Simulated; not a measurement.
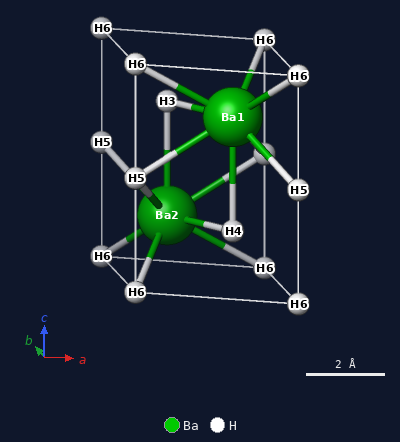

Fig. 1: The input geometry (ball-and-stick view of the cell of the calculation, seen slightly off an axis; atoms are numbered from 1 in the order of the input). An atom can appear more than once, as a periodic image.

Run report: BaH₂, geometry relaxation (part 1 of 2)

The run: geometry relaxation of BaH₂ (6 atoms in the cell). Method and program: DFT, LDA, plane waves, PAW, no spin polarisation.

The structure derives from a Materials Project entry. The geometry comes from this level: PBE. Figures and captions count atoms from 1; the log counts them from 0 in places.

## What the program printed
```
Engine: dft, aarch64-unknown-linux-gnu
Pseudopotentials: kind: paw
Pseudopotential: Ba, paw, valence charge 10, recommended cutoff 420 eV (normal), Ba.paw
Pseudopotential: H, paw, valence charge 1, recommended cutoff 420 eV (normal), H.paw
Functional definition: SPW92
  exchange = slater_x
  correlation = pw_c
Crystal: 6 atoms, lattice volume = 102.816 Å³
Basis set: ecut = 420 eV, 2043 PW (Γ)
Bands: 18, of which v1, the nominal top of the filled ones, is band 12 counted from 1 (11 counted from 0)
Symmetry: 24 space group operations
Space group: P63/mmc (ITA 194), of the structure as read, at distance tolerance 4.7e-5 Å
k-points: 21 of 144
Non-local potential: Ba, projectors of the file, l = 0: 3, l = 1: 2, l = 2: 2, l = 3: 2
Non-local potential: H, projectors of the file, l = 0: 2, l = 1: 1
PAW form: soft (Blöchl's): semilocal exchange-correlation on the pseudo side does not see the compensation charge
PAW frozen core: Ba, regenerated for the run's functional, and the local potential with it (the file was generated under x = pbe(κ = 0.804, μ = 0.2195149727645171), c = pbe(β = 0.06672455060314922))
PAW one-centre angular grid: Ba, 194 points (default); XC on 64 Gauss nodes
PAW one-centre angular grid: H, 110 points (default); XC on 64 Gauss nodes
Initial density: superposition of atomic densities (neutral atoms: chi_scale 0, normalization atom), corrected by the library's trained network
Initial wavefunctions: pseudopotential atomic-orbital guess
Functional: x = slater, c = lda
SCF iter   1: F=—  HF=-11624.938621 eV  |F-HF|=—  |Δ(HF+E_count)|=         —  Δρ=1.05e-2  dr2=1.01e-1  ethr=1.77e-3  ⟨swp⟩=8.6  Hψ=2530  notcnv=0
preconditioner: auto → Resta (q_TF=auto, 2.141 Å⁻¹)  ε∞=2.9  [insulator: Δε(μ)=1.257 eV  Ē_g=11.866 eV  σ=0.020 eV  W_gap=1.00  n_scr=22 (ndim 8)  ℏωp=16.4 eV  f_vac=0.000  D(μ)=0.00/eV (n_scr^D=0)  ε∞_Penn≈2.9]
SCF iter   2: F=—  HF=-11624.909342 eV  |F-HF|=—  |Δ(HF+E_count)|=   2.93e-2  Δρ=4.06e-3  dr2=1.48e-2  ethr=4.22e-4  ⟨swp⟩=2.4  Hψ=706  notcnv=0  defer=32
SCF iter   3: F=—  HF=-11624.904897 eV  |F-HF|=—  |Δ(HF+E_count)|=   4.45e-3  Δρ=4.42e-4  dr2=1.41e-4  ethr=6.17e-5  ⟨swp⟩=2.2  Hψ=524  notcnv=0  defer=34
SCF iter   4: F=—  HF=-11624.904915 eV  |F-HF|=—  |Δ(HF+E_count)|=   1.89e-5  Δρ=9.09e-5  dr2=7.07e-6  ethr=5.89e-7  ⟨swp⟩=2.0  Hψ=475  notcnv=0  defer=34
SCF iter   5: F=—  HF=-11624.904916 eV  |F-HF|=—  |Δ(HF+E_count)|=   7.48e-7  Δρ=1.18e-5  dr2=7.77e-8  ethr=2.94e-8  ⟨swp⟩=2.6  Hψ=599  notcnv=0  defer=34
SCF iter   6: F=-11624.904916 eV  HF=-11624.904916 eV  |F-HF|=9.64e-10  |Δ(HF+E_count)|=   3.36e-8  Δρ=1.88e-6  dr2=2.87e-9  ethr=3.24e-10  ⟨swp⟩=6.3  Hψ=2034  notcnv=0
SCF 1 converged in 6 iterations: F = -11624.904916 eV  dr2 = 2.87e-9
  greatest PAW one-centre occupation: 0.956 electrons in one spin orbital (limit 2), on the Ba atom at site 1 (counted from 0), in its partial waves of l = 0
relax step   1: F+E_penalty+E_count = -11624.90491627 eV  Δ(F+E_penalty+E_count) = +0.000e0 eV  max|allowed force component| = 2.614e-17 eV/Å  Δτ_max = 0.0000 Å  P = -3.057 GPa  Ω = 102.816 Å³  (6 SCF iters, dr2 threshold 1.00e-7 eV, accepted)
Crystal: 6 atoms, lattice volume = 90.227 Å³
Basis set: ecut = 420 eV, 1753 PW (Γ)
Initial density: handed on by an earlier stage of this run
Initial wavefunctions: those handed on with the density
iter 1 solved again at ethr=2.59e-4 eV; its pass at ethr=3.10e-3 eV (dr2=6.21e-2 eV) is discarded
SCF iter   1: F=—  HF=-11625.008316 eV  |F-HF|=—  |Δ(HF+E_count)|=         —  Δρ=7.82e-3  dr2=6.26e-2  ethr=2.59e-4  ⟨swp⟩=1.2  Hψ=2860  notcnv=0
preconditioner: auto → Resta (q_TF=auto, 2.188 Å⁻¹)  ε∞=3.1  [insulator: Δε(μ)=1.723 eV  Ē_g=12.028 eV  σ=0.020 eV  W_gap=1.00  n_scr=20 (ndim 8)  ℏωp=17.5 eV  f_vac=0.000  D(μ)=0.00/eV (n_scr^D=0)  ε∞_Penn≈3.1]
SCF iter   2: F=—  HF=-11624.987954 eV  |F-HF|=—  |Δ(HF+E_count)|=   2.04e-2  Δρ=3.02e-3  dr2=1.06e-2  ethr=2.59e-4  ⟨swp⟩=2.1  Hψ=573  notcnv=0
SCF iter   3: F=—  HF=-11624.984035 eV  |F-HF|=—  |Δ(HF+E_count)|=   3.92e-3  Δρ=4.31e-4  dr2=9.41e-5  ethr=4.42e-5  ⟨swp⟩=3.3  Hψ=700  notcnv=0
SCF iter   4: F=—  HF=-11624.984048 eV  |F-HF|=—  |Δ(HF+E_count)|=   1.29e-5  Δρ=4.01e-5  dr2=1.53e-6  ethr=3.92e-7  ⟨swp⟩=2.4  Hψ=670  notcnv=0
SCF iter   5: F=-11624.984048 eV  HF=-11624.984048 eV  |F-HF|=1.52e-8  |Δ(HF+E_count)|=   1.43e-7  Δρ=5.97e-6  dr2=4.28e-8  ethr=2.50e-9  ⟨swp⟩=9.6  Hψ=2481  notcnv=0
SCF 2 converged in 5 iterations: F = -11624.984048 eV  dr2 = 4.28e-8
relax step   2: F+E_penalty+E_count = -11624.98404802 eV  Δ(F+E_penalty+E_count) = -7.913e-2 eV  max|allowed force component| = 8.158e-17 eV/Å  Δτ_max = 0.0000 Å  P = +1.803 GPa  Ω = 90.227 Å³  energy of the carried Pulay correction = +4.993e-3 eV  (5 SCF iters, dr2 threshold 6.00e-7 eV, accepted)
Crystal: 6 atoms, lattice volume = 93.579 Å³
Basis set: ecut = 420 eV, 1837 PW (Γ)
iter 1 solved again at ethr=3.71e-5 eV; its pass at ethr=3.10e-3 eV (dr2=8.89e-3 eV) is discarded
SCF iter   1: F=—  HF=-11625.014832 eV  |F-HF|=—  |Δ(HF+E_count)|=         —  Δρ=2.97e-3  dr2=9.10e-3  ethr=3.71e-5  ⟨swp⟩=2.7  Hψ=3039  notcnv=0
preconditioner: auto → Resta (q_TF=auto, 2.175 Å⁻¹)  ε∞=3.0  [insulator: Δε(μ)=1.569 eV  Ē_g=11.996 eV  σ=0.020 eV  W_gap=1.00  n_scr=20 (ndim 8)  ℏωp=17.2 eV  f_vac=0.000  D(μ)=0.00/eV (n_scr^D=0)  ε∞_Penn≈3.0]
SCF iter   2: F=—  HF=-11625.012043 eV  |F-HF|=—  |Δ(HF+E_count)|=   2.79e-3  Δρ=1.19e-3  dr2=1.60e-3  ethr=3.71e-5  ⟨swp⟩=2.3  Hψ=581  notcnv=0
SCF iter   3: F=—  HF=-11625.011557 eV  |F-HF|=—  |Δ(HF+E_count)|=   4.86e-4  Δρ=1.90e-4  dr2=1.98e-5  ethr=6.65e-6  ⟨swp⟩=2.0  Hψ=571  notcnv=0
SCF iter   4: F=—  HF=-11625.011567 eV  |F-HF|=—  |Δ(HF+E_count)|=   9.95e-6  Δρ=2.76e-5  dr2=5.81e-7  ethr=2.50e-9  ⟨swp⟩=10.0  Hψ=2809  notcnv=0
SCF iter   5: F=-11625.011567 eV  HF=-11625.011567 eV  |F-HF|=4.33e-9  |Δ(HF+E_count)|=   1.21e-7  Δρ=3.68e-6  dr2=1.27e-8  ethr=2.42e-9  ⟨swp⟩=7.2  Hψ=2368  notcnv=0
SCF 3 converged in 5 iterations: F = -11625.011567 eV  dr2 = 1.27e-8
relax step   3: F+E_penalty+E_count = -11625.01156717 eV  Δ(F+E_penalty+E_count) = -2.752e-2 eV  max|allowed force component| = 1.479e-17 eV/Å  Δτ_max = 0.0000 Å  P = -0.127 GPa  Ω = 93.579 Å³  energy of the carried Pulay correction = +3.606e-3 eV  (5 SCF iters, dr2 threshold 6.00e-7 eV, accepted)
Crystal: 6 atoms, lattice volume = 93.114 Å³
iter 1 solved again at ethr=4.66e-7 eV; its pass at ethr=3.10e-3 eV (dr2=1.12e-4 eV) is discarded
SCF iter   1: F=—  HF=-11625.012723 eV  |F-HF|=—  |Δ(HF+E_count)|=         —  Δρ=3.28e-4  dr2=1.20e-4  ethr=4.66e-7  ⟨swp⟩=3.0  Hψ=2911  notcnv=0
preconditioner: auto → Resta (q_TF=auto, 2.176 Å⁻¹)  ε∞=3.1  [insulator: Δε(μ)=1.666 eV  Ē_g=12.003 eV  σ=0.020 eV  W_gap=1.00  n_scr=20 (ndim 8)  ℏωp=17.2 eV  f_vac=0.000  D(μ)=0.00/eV (n_scr^D=0)  ε∞_Penn≈3.1]
SCF iter   2: F=—  HF=-11625.012694 eV  |F-HF|=—  |Δ(HF+E_count)|=   2.88e-5  Δρ=1.68e-4  dr2=3.20e-5  ethr=4.66e-7  ⟨swp⟩=2.0  Hψ=442  notcnv=0
SCF iter   3: F=—  HF=-11625.012687 eV  |F-HF|=—  |Δ(HF+E_count)|=   7.15e-6  Δρ=2.58e-5  dr2=5.13e-7  ethr=1.33e-7  ⟨swp⟩=2.7  Hψ=619  notcnv=0
SCF iter   4: F=-11625.012687 eV  HF=-11625.012687 eV  |F-HF|=1.17e-9  |Δ(HF+E_count)|=   2.85e-8  Δρ=2.41e-6  dr2=5.17e-9  ethr=1.85e-9  ⟨swp⟩=9.3  Hψ=2337  notcnv=0
SCF 4 converged in 4 iterations: F = -11625.012687 eV  dr2 = 5.17e-9
relax step   4: F+E_penalty+E_count = -11625.01268685 eV  Δ(F+E_penalty+E_count) = -1.120e-3 eV  max|allowed force component| = 1.535e-17 eV/Å  Δτ_max = 0.0000 Å  P = -0.017 GPa  Ω = 93.114 Å³  energy of the carried Pulay correction = +3.798e-3 eV  (4 SCF iters, dr2 threshold 4.44e-7 eV, accepted)
Initial wavefunctions: pseudopotential atomic-orbital guess (no wavefunctions were taken with the density)
iter 1 solved again at ethr=3.59e-7 eV; its pass at ethr=3.10e-3 eV (dr2=8.62e-5 eV) is discarded
SCF iter   1: F=—  HF=-11625.009797 eV  |F-HF|=—  |Δ(HF+E_count)|=         —  Δρ=1.64e-4  dr2=2.49e-6  ethr=3.59e-7  ⟨swp⟩=3.4  Hψ=3481  notcnv=0
preconditioner: auto → Resta (q_TF=auto, 2.176 Å⁻¹)  ε∞=3.1  [insulator: Δε(μ)=1.663 eV  Ē_g=12.005 eV  σ=0.020 eV  W_gap=1.00  n_scr=20 (ndim 8)  ℏωp=17.2 eV  f_vac=0.000  D(μ)=0.00/eV (n_scr^D=0)  ε∞_Penn≈3.1]
SCF iter   2: F=—  HF=-11625.009803 eV  |F-HF|=—  |Δ(HF+E_count)|=   5.80e-6  Δρ=8.35e-5  dr2=6.01e-7  ethr=1.04e-8  ⟨swp⟩=1.5  Hψ=469  notcnv=0
SCF iter   3: F=—  HF=-11625.009805 eV  |F-HF|=—  |Δ(HF+E_count)|=   1.64e-6  Δρ=2.83e-6  dr2=9.45e-10  ethr=2.51e-9  ⟨swp⟩=1.9  Hψ=439  notcnv=0
SCF iter   4: F=-11625.009805 eV  HF=-11625.009805 eV  |F-HF|=0.00e0  |Δ(HF+E_count)|=   1.64e-9  Δρ=1.58e-7  dr2=1.89e-11  ethr=1.00e-12  ⟨swp⟩=7.1  Hψ=1957  notcnv=0
SCF 5 converged in 4 iterations: F = -11625.009805 eV  dr2 = 1.89e-11
relax step   5: F+E_penalty+E_count = -11625.00980463 eV  Δ(F+E_penalty+E_count) = +2.882e-3 eV  max|allowed force component| = 2.621e-17 eV/Å  Δτ_max = 0.0000 Å  P = -0.042 GPa  Ω = 93.114 Å³  stress off target by 7.80e-2 GPa  SCF on the basis re-selected at this cell (its energy is not comparable with the rows above)  (4 SCF iters)
basis re-selected at this cell: Δ(F+E_penalty+E_count) = +2.882e-3 eV, ΔP = -0.025 GPa vs the last step (what re-selecting the basis moved, of the pressure what is left beyond the Pulay correction that the steps carried, after the strain that the cell walked since its last selection, with what the two solves' SCF thresholds leave and, on support functions, any second-order correction that the steps lacked; it is no measure of the basis error at this ecutwfc). The dense FFT grid was sized anew with the basis: this SCF ran on 30×30×40 points, the steps before it on 30×30×45, so part of this shift can come from that change (see relax.cell in the input reference). This SCF's stress stands 7.80e-2 GPa from its target on what of the cell is left free (relax.cell.stress_tol is 5.00e-2 GPa) and its largest allowed force component is 2.62e-17 eV/Å (relax.f_tol is 5.00e-3 eV/Å): not within both, so this SCF does not close the relaxation
Crystal: 6 atoms, lattice volume = 92.993 Å³
iter 1 solved again at ethr=2.60e-8 eV; its pass at ethr=3.10e-3 eV (dr2=6.25e-6 eV) is discarded
SCF iter   1: F=—  HF=-11625.009889 eV  |F-HF|=—  |Δ(HF+E_count)|=         —  Δρ=7.73e-5  dr2=6.97e-6  ethr=2.60e-8  ⟨swp⟩=2.0  Hψ=2574  notcnv=0
preconditioner: auto → Resta (q_TF=auto, 2.177 Å⁻¹)  ε∞=3.1  [insulator: Δε(μ)=1.669 eV  Ē_g=12.006 eV  σ=0.020 eV  W_gap=1.00  n_scr=20 (ndim 8)  ℏωp=17.2 eV  f_vac=0.000  D(μ)=0.00/eV (n_scr^D=0)  ε∞_Penn≈3.1]
SCF iter   2: F=—  HF=-11625.009887 eV  |F-HF|=—  |Δ(HF+E_count)|=   2.13e-6  Δρ=3.27e-5  dr2=1.34e-6  ethr=2.60e-8  ⟨swp⟩=2.2  Hψ=478  notcnv=0
SCF iter   3: F=—  HF=-11625.009886 eV  |F-HF|=—  |Δ(HF+E_count)|=   4.59e-7  Δρ=6.45e-6  dr2=3.81e-8  ethr=5.57e-9  ⟨swp⟩=2.3  Hψ=516  notcnv=0
SCF iter   4: F=-11625.009886 eV  HF=-11625.009886 eV  |F-HF|=8.19e-11  |Δ(HF+E_count)|=   6.03e-9  Δρ=7.19e-7  dr2=3.72e-10  ethr=6.34e-11  ⟨swp⟩=7.4  Hψ=1981  notcnv=0
SCF 6 converged in 4 iterations: F = -11625.009886 eV  dr2 = 3.72e-10
relax step   6: F+E_penalty+E_count = -11625.00988639 eV  Δ(F+E_penalty+E_count) = -8.176e-5 eV  max|allowed force component| = 7.168e-17 eV/Å  Δτ_max = 0.0000 Å  P = -0.001 GPa  Ω = 92.993 Å³  energy of the carried Pulay correction = +5.295e-5 eV  (4 SCF iters, dr2 threshold 1.52e-8 eV, accepted)
iter 1 solved again at ethr=4.10e-7 eV; its pass at ethr=3.10e-3 eV (dr2=9.84e-5 eV) is discarded
SCF iter   1: F=—  HF=-11625.009825 eV  |F-HF|=—  |Δ(HF+E_count)|=         —  Δρ=4.04e-6  dr2=2.76e-9  ethr=4.10e-7  ⟨swp⟩=3.5  Hψ=3498  notcnv=0
eigensolver tolerance schedule: the retry pair's looser diagonalisation over-reported the residual by 35714.98 of it (diagonalisation noise at an unbounded share of the residual, at the tolerance the schedule requests for it); recorded, not acted on — ethr = c·dr2/N_el stays at c = 1.0e-1
preconditioner: auto → Resta (q_TF=auto, 2.177 Å⁻¹)  ε∞=3.1  [insulator: Δε(μ)=1.667 eV  Ē_g=12.007 eV  σ=0.020 eV  W_gap=1.00  n_scr=20 (ndim 8)  ℏωp=17.2 eV  f_vac=0.000  D(μ)=0.00/eV (n_scr^D=0)  ε∞_Penn≈3.1]
SCF iter   2: F=—  HF=-11625.009826 eV  |F-HF|=—  |Δ(HF+E_count)|=   5.15e-7  Δρ=1.94e-6  dr2=4.12e-10  ethr=1.15e-11  ⟨swp⟩=3.1  Hψ=863  notcnv=0
SCF iter   3: F=—  HF=-11625.009826 eV  |F-HF|=—  |Δ(HF+E_count)|=  9.42e-10  Δρ=7.10e-7  dr2=6.09e-11  ethr=1.72e-12  ⟨swp⟩=1.1  Hψ=380  notcnv=0
SCF iter   4: F=-11625.009826 eV  HF=-11625.009826 eV  |F-HF|=5.46e-12  |Δ(HF+E_count)|=  1.40e-10  Δρ=3.93e-8  dr2=9.57e-13  ethr=1.00e-12  ⟨swp⟩=5.8  Hψ=1647  notcnv=0
SCF 7 converged in 4 iterations: F = -11625.009826 eV  dr2 = 9.57e-13
relax step   7: F+E_penalty+E_count = -11625.00982597 eV  Δ(F+E_penalty+E_count) = +6.043e-5 eV  max|allowed force component| = 7.175e-17 eV/Å  Δτ_max = 0.0000 Å  P = -0.001 GPa  Ω = 92.993 Å³  stress off target by 4.57e-3 GPa  SCF on the basis re-selected at this cell (its energy is not comparable with the rows above)  (4 SCF iters)
```

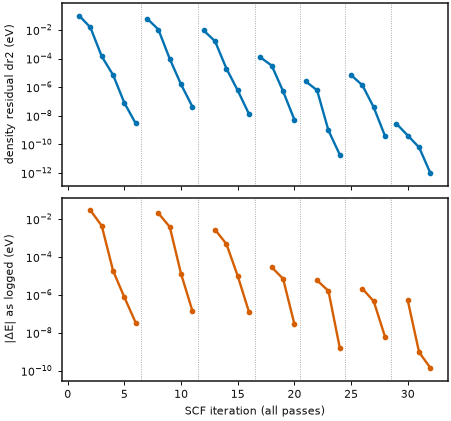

Fig. 2: Convergence of the self-consistent field: density residual dr2 and size of the energy change against the SCF iteration. The dotted lines part the SCF passes of the relaxation: geometry steps, rejected trials and re-solves on a re-selected basis. The 7 passes take 4 to 6 iterations each, 32 in all.

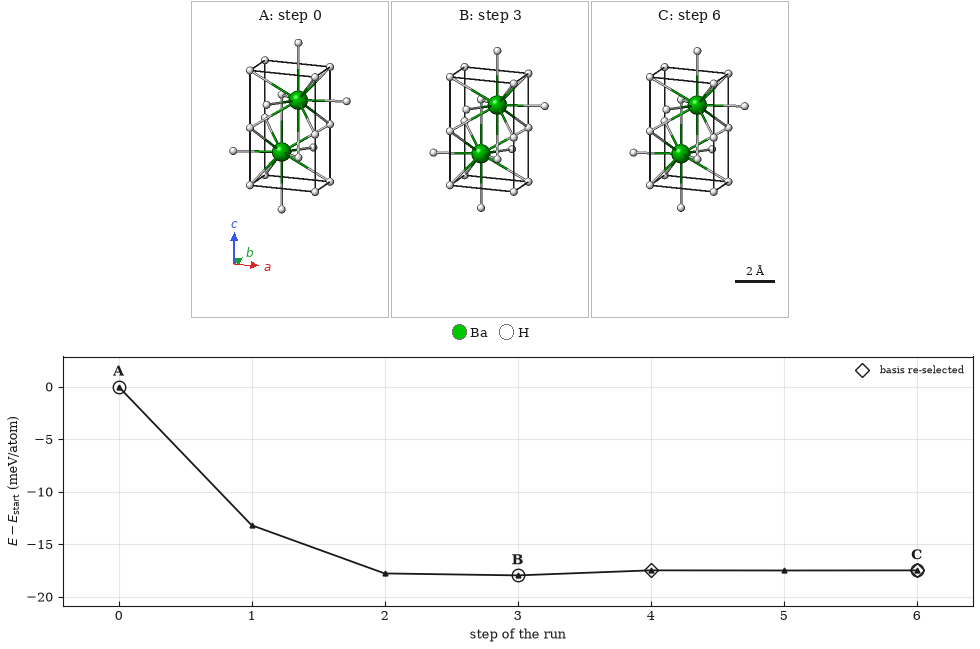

Fig. 3: Frames of the relaxation (ball-and-stick view of the cell of the calculation, with bonded neighbours outside it, seen slightly off an axis) above the curves, on which the letters mark them (the first geometry is step 0 here and step 1 in the log).

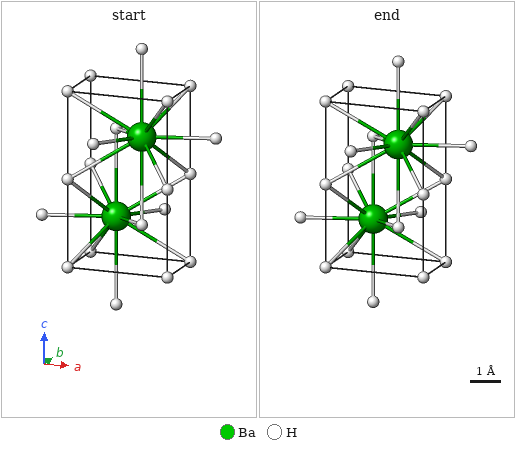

Fig. 4: Before (left) and after (right) the relaxation, at one scale (ball-and-stick view of the cell of the calculation, with bonded neighbours outside it, seen slightly off an axis). After 4 geometry steps the energy has fallen by 17.5 meV per atom. All forces vanish by symmetry, so only the cell relaxes. Pressure: −3.06 GPa at the start and 0.00 GPa at the end. The basis was re-selected once at an unchanged geometry, which shifts the energy a little without any move. The atoms keep their places relative to the cell (all moves are under 0.005 Å). Cell: a = b 4.437 → 4.347 Å (−2.0 %), c 6.030 → 5.682 Å (−5.8 %). Volume −9.6 %. Among the contacts that change: Ba1–H4 3.015 → 2.841 Å, Ba1–H5 2.972 → 2.884 Å, Ba1–H3 2.562 → 2.510 Å. The space group stays P6_3/mmc (No. 194). The energy change given includes the shifts at the re-selections in mid-walk, which come without any move. A last SCF at the same geometry on a re-selected plane-wave basis shifts the energy by +0.0 meV per atom. (Atoms are counted from 1 in the order of the input.)

Cost: the LDA relaxation behind this (6 atoms in its input) needed 5.1 s on 4 threads of Arm Neoverse V2, with a peak memory of 0.25 GiB. Command: `dft run input.yaml --threads 4 --pin off --max-ram 5529MiB --backend cpu --events-out ev --progress --plain --runs-dir out`. The host was shared with other jobs. The program was a development build.
